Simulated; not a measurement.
# KSe: crystal structure

KSe (space group P6̄2m, No. 189); a = 8.895 Å and c = 5.820 Å. Cell and atoms were relaxed with PBEsol.

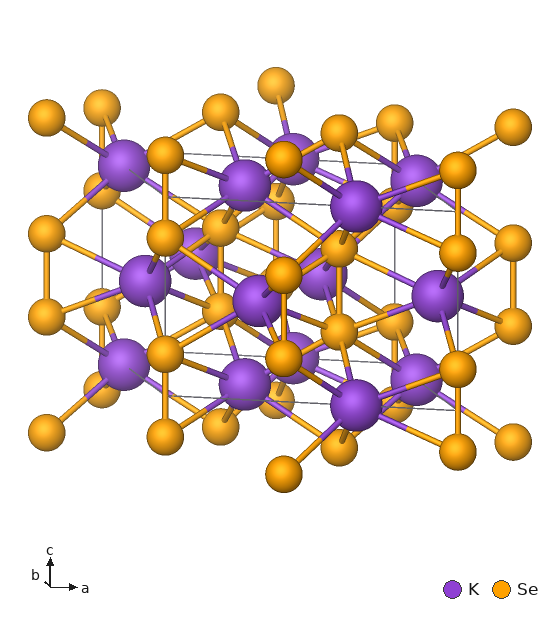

The frame is the conventional cell. Atoms beyond the cell are drawn where they complete the neighbours of those inside.

## Read from the plot

1. How many Se atoms surround each K, and how far away?
2. And seen from Se: to which atoms is it bound?

## Answers

1. Six Se, 3.27–3.36 Å away.
2. To six K and one Se.

The run says nothing on whether this crystal structure is the stable one.

The run (cell relaxation, PBEsol, KSe, 12 atoms, k-mesh 4×4×5, cutoff 420 eV) took 4.9 min on 1 thread of Arm Neoverse V2, shared host.
